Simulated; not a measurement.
# Neighbours in C, shell by shell

Diamond (C) in the cubic space group Fd3̄m, with a = 3.531 Å. This is the relaxed structure, by LDA.

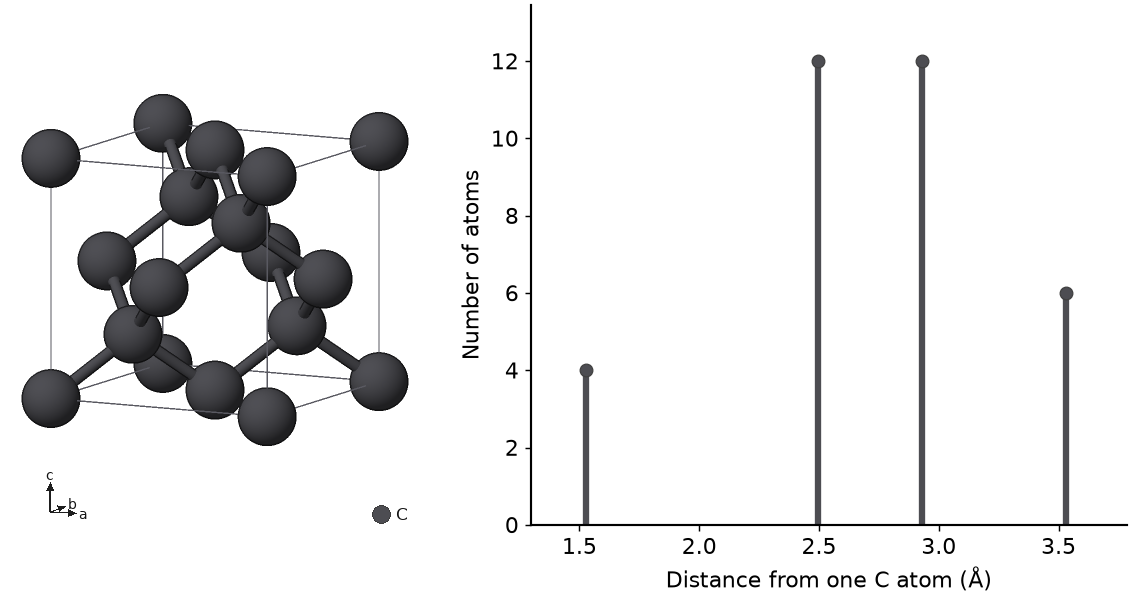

Counting outward from one C, the atoms come in shells: 4 C at 1.53 Å, 12 C at 2.50 Å, 12 C at 2.93 Å and 6 C at 3.53 Å. Four nearest neighbours, twelve at 1.63 and twelve at 1.91 times their distance mark the diamond lattice. A pair distribution function has its peaks at these distances, each broadened by the atoms' motion.

```
distance (Å)  element  atoms
       1.529        C      4
       2.497        C     12
       2.928        C     12
       3.531        C      6
```

The run (cell relaxation, LDA, C, 2 atoms, k-mesh 12×12×12, cutoff 420 eV) took 0.65 s on 8 threads of Intel Xeon at 2.70GHz, shared host.
